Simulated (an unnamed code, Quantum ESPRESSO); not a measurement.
# LiBr (P6_3mc): Raman and infrared activity

Wanted: vibrational spectra of LiBr (P6_3mc) from linear and non-linear response.

Main program and level: Quantum ESPRESSO 8.0 development, patched; DFT LDA, scalar-relativistic, plane waves, PseudoDojo norm-conserving pseudopotentials.

## Step 1: The structure

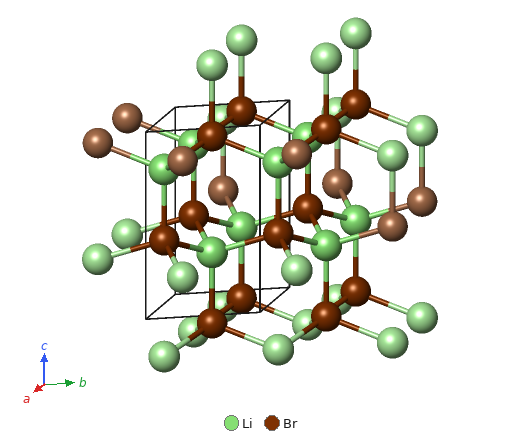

Start, viewed slightly off an axis; lithium green, bromine brown. 2×2×1 cells are drawn. Some periodic images of atoms are drawn too.

## Step 2: A first look

Before anything dear is run, a loose run with smearing shows whether this is a metal and how far the cell is from rest.

Contents of probe.in:

```
 &control
    calculation='scf',
    prefix='x',
    outdir='./tmp',
    pseudo_dir='./pseudo',
    tprnfor=.true.,
    tstress=.true.,
    verbosity='high',
 /
 &system
    ibrav=0,
    nat=4,
    ntyp=2,
    ecutwfc=66.0,
    occupations='smearing',
    smearing='gaussian',
    degauss=0.01,
 /
 &electrons
    conv_thr=1.0d-07,
    mixing_beta=0.7,
    electron_maxstep=100,
 /
ATOMIC_SPECIES
 Li      6.9400  Li.upf
 Br     79.9040  Br.upf
CELL_PARAMETERS angstrom
     4.139870980    0.000000000    0.000000000
    -2.069935490    3.585233440    0.000000000
     0.000000000    0.000000000    6.693291490
ATOMIC_POSITIONS crystal
 Li     0.666666670   0.333333330   0.876875240
 Li     0.333333330   0.666666670   0.376875240
 Br     0.666666670   0.333333330   0.498122760
 Br     0.333333330   0.666666670   0.998122760
K_POINTS automatic
 6 6 4 0 0 0
```

Started as:

```
> OMP_NUM_THREADS=1 mpirun -n 8 pw.x -nk 8 -in probe.in > probe.out
```

Log:

```text
[banners, grids, parts of the stress and lines that vanish by symmetry left out]
Program PWSCF v.8.0dev
     Message from routine setup:
     using ibrav=0 with symmetry is DISCOURAGED, use correct ibrav instead
[...]
kinetic-energy cutoff     =      66.0000  Ry
     charge density cutoff     =     264.0000  Ry
     scf convergence threshold =      1.0E-07
[...]
Exchange-correlation= SLA-PW-NOGX-NOGC
                           (   1   4   0   0   0   0   0)
[...]
12 Sym. Ops. (no inversion) found ( 6 have fractional translation)
[...]
(     0          1          0      )
                  (     0          0          1      )
[...]
(  0.0000000  1.0000000  0.0000000 )
                  (  0.0000000  0.0000000  1.0000000 )
[...]
(     0         -1          0      )       ( -0.0000000 )
[...]
( -0.8660254 -0.5000000  0.0000000 )
                  (  0.0000000  0.0000000  1.0000000 )
[...]
number of k points=    21  Gaussian smearing, width (Ry)=  0.0100
[...]
c_bands:  1 eigenvalues not converged
[...]
End of self-consistent calculation
[...]
the Fermi energy is     3.6162 ev
!    total energy              =     -92.05172243 Ry
[...]
convergence has been achieved in   6 iterations
[...]
atom    1 type  1   force =     0.00000000    0.00000000   -0.00013036
     atom    2 type  1   force =     0.00000000   -0.00000000   -0.00013036
     atom    3 type  2   force =     0.00000000    0.00000000    0.00013036
     atom    4 type  2   force =     0.00000000    0.00000000    0.00013036
[...]
Total force =     0.000261     Total SCF correction =     0.000006
[...]
total   stress  (Ry/bohr**3)                   (kbar)     P=      -17.41
[...]
XML data file, charge density, pseudopotentials, collected wavefunctions

   JOB DONE.
```

Wall time 4.5 s (8 MPI ranks of Arm Neoverse V2, shared host).

Read from the output:

| Property | Result |
| --- | --- |
| volume per atom | 24.84 Å³ |
| pressure | -1.741 GPa |
| gap on the k-mesh | 4.633 eV |

A gap of 4.6 eV opens on this mesh, so the crystal is taken as an insulator; the start stands at -1.7 GPa.

## Step 3: Relaxation

The harmonic expansion starts where the forces on the atoms vanish, and stress shifts the frequencies, so cell and atoms are relaxed with tight thresholds.

relax.in, as its differences from probe.in of step 2:

```diff
@@ -1,3 +1,3 @@
  &control
-    calculation='scf',
+    calculation='vc-relax',
     prefix='x',
@@ -7,3 +7,5 @@
     tstress=.true.,
-    verbosity='high',
+    forc_conv_thr=2.0d-05,
+    etot_conv_thr=1.0d-07,
+    nstep=40,
  /
@@ -14,10 +16,14 @@
     ecutwfc=66.0,
-    occupations='smearing',
-    smearing='gaussian',
-    degauss=0.01,
+    occupations='fixed',
+    nbnd=12,
  /
  &electrons
-    conv_thr=1.0d-07,
+    conv_thr=1.0d-11,
     mixing_beta=0.7,
     electron_maxstep=100,
+ /
+ &ions
+ /
+ &cell
+    press_conv_thr=0.2,
  /
```

Started as:

```
> OMP_NUM_THREADS=1 mpirun -n 8 pw.x -nk 8 -in relax.in > relax.out
```

Log:

```text
[banners, grids, parts of the stress and lines that vanish by symmetry left out]
[banner, memory and clock lines left out]
Program PWSCF v.8.0dev

[...]
kinetic-energy cutoff     =      66.0000  Ry
     charge density cutoff     =     264.0000  Ry
     scf convergence threshold =      1.0E-11
[...]
energy convergence thresh.=      1.0E-07
     force convergence thresh. =      2.0E-05
     press convergence thresh. =      2.0E-01
     Exchange-correlation= SLA-PW-NOGX-NOGC
                           (   1   4   0   0   0   0   0)
[...]
12 Sym. Ops. (no inversion) found ( 6 have fractional translation)
[...]
number of k points=    21
[...]
End of self-consistent calculation
[...]
highest occupied, lowest unoccupied level (ev):    -0.0036    4.6303
!    total energy              =     -92.05172248 Ry
[...]
convergence has been achieved in   9 iterations
[...]
atom    1 type  1   force =     0.00000000    0.00000000   -0.00013167
     atom    2 type  1   force =     0.00000000    0.00000000   -0.00013167
     atom    3 type  2   force =     0.00000000    0.00000000    0.00013167
     atom    4 type  2   force =     0.00000000   -0.00000000    0.00013167
     Total force =     0.000263     Total SCF correction =     0.000000
[...]
total   stress  (Ry/bohr**3)                   (kbar)     P=      -17.22
[...]
number of bfgs steps    =   0
[...]
CELL_PARAMETERS (angstrom)
[...]
ATOMIC_POSITIONS (crystal)
Li               0.6666666700        0.3333333300        0.8768648302
Li               0.3333333300        0.6666666700        0.3768648302
Br               0.6666666700        0.3333333300        0.4981331698
Br               0.3333333300        0.6666666700        0.9981331698
[...]
New effective cutoffs (rho, wfc):  265.50   66.39
[...]
End of self-consistent calculation
[...]
highest occupied, lowest unoccupied level (ev):     0.0579    4.7141
!    total energy              =     -92.05237795 Ry
[...]
convergence has been achieved in   6 iterations
[...]
atom    1 type  1   force =    -0.00000000   -0.00000000   -0.00010723
     atom    2 type  1   force =     0.00000000    0.00000000   -0.00010723
     atom    3 type  2   force =     0.00000000    0.00000000    0.00010723
     atom    4 type  2   force =    -0.00000000   -0.00000000    0.00010723
     Total force =     0.000214     Total SCF correction =     0.000000
[...]
total   stress  (Ry/bohr**3)                   (kbar)     P=      -15.58
[...]
number of bfgs steps    =   1
[...]
WARNING: bfgs curvature condition failed, Theta= 0.889
[...]
CELL_PARAMETERS (angstrom)
[...]
ATOMIC_POSITIONS (crystal)
[...]
New effective cutoffs (rho, wfc):  267.97   67.00
[...]
End of self-consistent calculation
[...]
highest occupied, lowest unoccupied level (ev):     0.1516    4.8416
!    total energy              =     -92.05322675 Ry
[...]
convergence has been achieved in   7 iterations
[...]
atom    1 type  1   force =     0.00000000    0.00000000   -0.00006453
     atom    2 type  1   force =     0.00000000    0.00000000   -0.00006453
     atom    3 type  2   force =    -0.00000000    0.00000000    0.00006453
     atom    4 type  2   force =    -0.00000000   -0.00000000    0.00006453
     Total force =     0.000129     Total SCF correction =     0.000000
[...]
Total force =     0.000199     Total SCF correction =     0.000000
[...]
total   stress  (Ry/bohr**3)                   (kbar)     P=       -0.14
[...]
number of bfgs steps    =  12
[...]
highest occupied, lowest unoccupied level (ev):     0.6047    5.4262
!    total energy              =     -92.05494840 Ry
[...]
convergence has been achieved in   5 iterations
[...]
Total force =     0.000178     Total SCF correction =     0.000000
[...]
total   stress  (Ry/bohr**3)                   (kbar)     P=       -0.05
[...]
number of bfgs steps    =  13
[...]
highest occupied, lowest unoccupied level (ev):     0.6068    5.4296
!    total energy              =     -92.05494852 Ry
[...]
convergence has been achieved in   5 iterations
[...]
Total force =     0.000111     Total SCF correction =     0.000000
[...]
total   stress  (Ry/bohr**3)                   (kbar)     P=        0.03
[...]
number of bfgs steps    =  14
[...]
New effective cutoffs (rho, wfc):  281.30   70.33
[...]
highest occupied, lowest unoccupied level (ev):     0.6068    5.4300
!    total energy              =     -92.05494856 Ry
[...]
convergence has been achieved in   5 iterations
[...]
Total force =     0.000069     Total SCF correction =     0.000000
[...]
total   stress  (Ry/bohr**3)                   (kbar)     P=        0.04
[...]
number of bfgs steps    =  15
[...]
CELL_PARAMETERS (angstrom)
[...]
ATOMIC_POSITIONS (crystal)
[...]
New effective cutoffs (rho, wfc):  281.31   70.33
[...]
End of self-consistent calculation
[...]
highest occupied, lowest unoccupied level (ev):     0.6062    5.4295
!    total energy              =     -92.05494859 Ry
[...]
convergence has been achieved in   5 iterations
[...]
atom    1 type  1   force =    -0.00000000   -0.00000000   -0.00000655
     atom    2 type  1   force =    -0.00000000   -0.00000000   -0.00000655
     atom    3 type  2   force =     0.00000000   -0.00000000    0.00000655
     atom    4 type  2   force =     0.00000000   -0.00000000    0.00000655
     Total force =     0.000013     Total SCF correction =     0.000000
[...]
total   stress  (Ry/bohr**3)                   (kbar)     P=        0.03
[...]
bfgs converged in  17 scf cycles and  16 bfgs steps
[...]
End of BFGS Geometry Optimization
     Final enthalpy           =     -92.0549485909 Ry
     File ./tmp/x.bfgs deleted, as requested
[...]
CELL_PARAMETERS (angstrom)
[...]
ATOMIC_POSITIONS (crystal)
[...]
Br               0.6666666700        0.3333333300        0.4972773411
Br               0.3333333300        0.6666666700        0.9972773411
[...]
Final scf calculation at the relaxed structure.
[...]
kinetic-energy cutoff     =      66.0000  Ry
     charge density cutoff     =     264.0000  Ry
     scf convergence threshold =      1.0E-13
[...]
press convergence thresh. =      2.0E-01
     Exchange-correlation= SLA-PW-NOGX-NOGC
                           (   1   4   0   0   0   0   0)
[...]
12 Sym. Ops. (no inversion) found ( 6 have fractional translation)
[...]
number of k points=    21
[...]
End of self-consistent calculation
[...]
highest occupied, lowest unoccupied level (ev):     0.6062    5.4296
!    total energy              =     -92.05466872 Ry
[...]
convergence has been achieved in  11 iterations
[...]
atom    1 type  1   force =    -0.00000000   -0.00000000   -0.00000634
     atom    2 type  1   force =    -0.00000000   -0.00000000   -0.00000634
     atom    3 type  2   force =     0.00000000    0.00000000    0.00000634
     atom    4 type  2   force =     0.00000000    0.00000000    0.00000634
     Total force =     0.000013     Total SCF correction =     0.000000
[...]
total   stress  (Ry/bohr**3)                   (kbar)     P=       -0.81
[...]
XML data file, charge density, pseudopotentials, collected wavefunctions
```

The job ended after 49 s (8 MPI ranks).

Step by step:

| step | energy less that of the first step (eV) | largest force (eV/Å) | pressure (GPa) | volume (Å³) |
| --- | --- | --- | --- | --- |
| 1 | 0.0000 | 0.0034 | -1.72 | 99.34 |
| 2 | -0.0089 | 0.0028 | -1.56 | 98.47 |
| 3 | -0.0205 | 0.0017 | -1.30 | 97.18 |
| 4 | -0.0336 | 0.0003 | -0.89 | 95.28 |
| 5 | -0.0433 | 0.0041 | -0.20 | 92.47 |
| 6 | -0.0438 | 0.0053 | 0.01 | 91.67 |
| 7 | -0.0438 | 0.0050 | 0.00 | 91.72 |
| 8 | -0.0438 | 0.0046 | -0.01 | 91.75 |
| 9 | -0.0438 | 0.0037 | -0.02 | 91.79 |
| 10 | -0.0438 | 0.0023 | -0.03 | 91.82 |
| 11 | -0.0438 | 0.0008 | -0.03 | 91.83 |
| 12 | -0.0439 | 0.0009 | -0.03 | 91.82 |
| 13 | -0.0439 | 0.0026 | -0.01 | 91.77 |
| 14 | -0.0439 | 0.0023 | -0.01 | 91.74 |
| 15 | -0.0439 | 0.0014 | 0.00 | 91.71 |
| 16 | -0.0439 | 0.0009 | 0.00 | 91.70 |
| 17 | -0.0439 | 0.0002 | 0.00 | 91.71 |
| 18 | -0.0401 | 0.0002 | -0.08 | 91.71 |

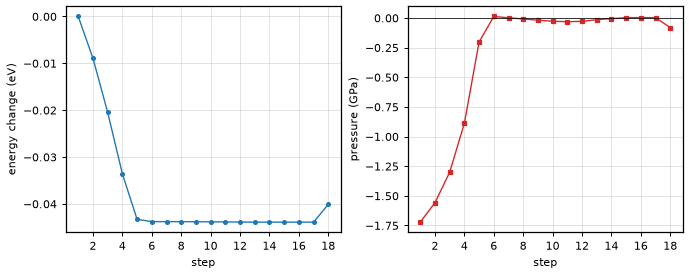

Energy and pressure along the relaxation.

| conventional cell, symmetrised | before | after | change |
| --- | --- | --- | --- |
| a (Å) | 4.140 | 4.042 | -2.4 % |
| b (Å) | 4.140 | 4.042 | -2.4 % |
| c (Å) | 6.693 | 6.480 | -3.2 % |
| volume (Å³/atom) | 24.84 | 22.93 | -7.7 % |

The relaxed structure:

```xyz
4
Lattice="4.0424 0.0000 0.0000 -2.0212 3.5009 0.0000 0.0000 0.0000 6.4802" Properties=species:S:1:pos:R:3 pbc="T T T"
Li    2.0212    1.1670    5.6878
Li    0.0000    2.3339    2.4477
Br    2.0212    1.1670    3.2224
Br    0.0000    2.3339    6.4625
```

The last row of the table of steps is pw.x's closing run on a basis chosen anew for the final cell, so its energy can jump.

Numbers from this step:

* volume per atom: 22.93 Å³
* pressure: -0.08067 GPa
* gap on the k-mesh: 4.823 eV

The volume changes by -7.7 % from the cell with which this run began.

## Step 4: Self-consistent run for the response

The response is built on this ground state, so it is converged far tighter than an energy would need. With a gap, occupations are fixed, which also allows the response to an electric field.

Contents of scf.in:

```
 &control
    calculation='scf',
    prefix='x',
    outdir='./tmp',
    pseudo_dir='./pseudo',
    tprnfor=.true.,
    tstress=.true.,
 /
 &system
    ibrav=0,
    nat=4,
    ntyp=2,
    ecutwfc=66.0,
    occupations='fixed',
    nbnd=12,
 /
 &electrons
    conv_thr=1.0d-12,
    mixing_beta=0.7,
    electron_maxstep=100,
 /
ATOMIC_SPECIES
 Li      6.9400  Li.upf
 Br     79.9040  Br.upf
CELL_PARAMETERS angstrom
     4.042437670    0.000000000    0.000000000
    -2.021218835    3.500853715    0.000000000
     0.000000000    0.000000000    6.480186009
ATOMIC_POSITIONS crystal
 Li     0.666666667   0.333333333   0.877720659
 Li     0.333333333   0.666666667   0.377720659
 Br     0.666666667   0.333333333   0.497277341
 Br     0.333333333   0.666666667   0.997277341
K_POINTS automatic
 6 6 4 0 0 0
```

Started as:

```
> OMP_NUM_THREADS=1 mpirun -n 8 pw.x -nk 8 -in scf.in > scf.out
```

Log:

```text
[banners, grids, parts of the stress and lines that vanish by symmetry left out]
[banner, memory and clock lines left out]
Program PWSCF v.8.0dev

[...]
kinetic-energy cutoff     =      66.0000  Ry
     charge density cutoff     =     264.0000  Ry
     scf convergence threshold =      1.0E-12
[...]
Exchange-correlation= SLA-PW-NOGX-NOGC
                           (   1   4   0   0   0   0   0)
[...]
12 Sym. Ops. (no inversion) found ( 6 have fractional translation)
[...]
number of k points=    21
[...]
End of self-consistent calculation
[...]
highest occupied, lowest unoccupied level (ev):     0.6062    5.4296
!    total energy              =     -92.05466872 Ry
[...]
convergence has been achieved in  10 iterations
[...]
atom    1 type  1   force =     0.00000000    0.00000000   -0.00000636
     atom    2 type  1   force =     0.00000000    0.00000000   -0.00000636
     atom    3 type  2   force =    -0.00000000    0.00000000    0.00000636
     atom    4 type  2   force =     0.00000000   -0.00000000    0.00000636
     Total force =     0.000013     Total SCF correction =     0.000000
[...]
total   stress  (Ry/bohr**3)                   (kbar)     P=       -0.81
[...]
XML data file, charge density, pseudopotentials, collected wavefunctions
```

Elapsed: 3.8 s, on 8 MPI ranks; 30 s of CPU time.

The cell stands at -0.081 GPa, close enough for phonons.

(Continued in part 2 of 4.)

[Host names and launcher messages were left out of these logs when they were recorded.]

[Logs are printed without paths, hosts, clocks, repeated set-up lines and the standing remarks that a program may print on its own settings, such as how far it seeks lower states.]

[Hosts, paths, dates, database ids (printed as entryN), source tags and the programs' standing remarks are cut or masked in the printed files.]
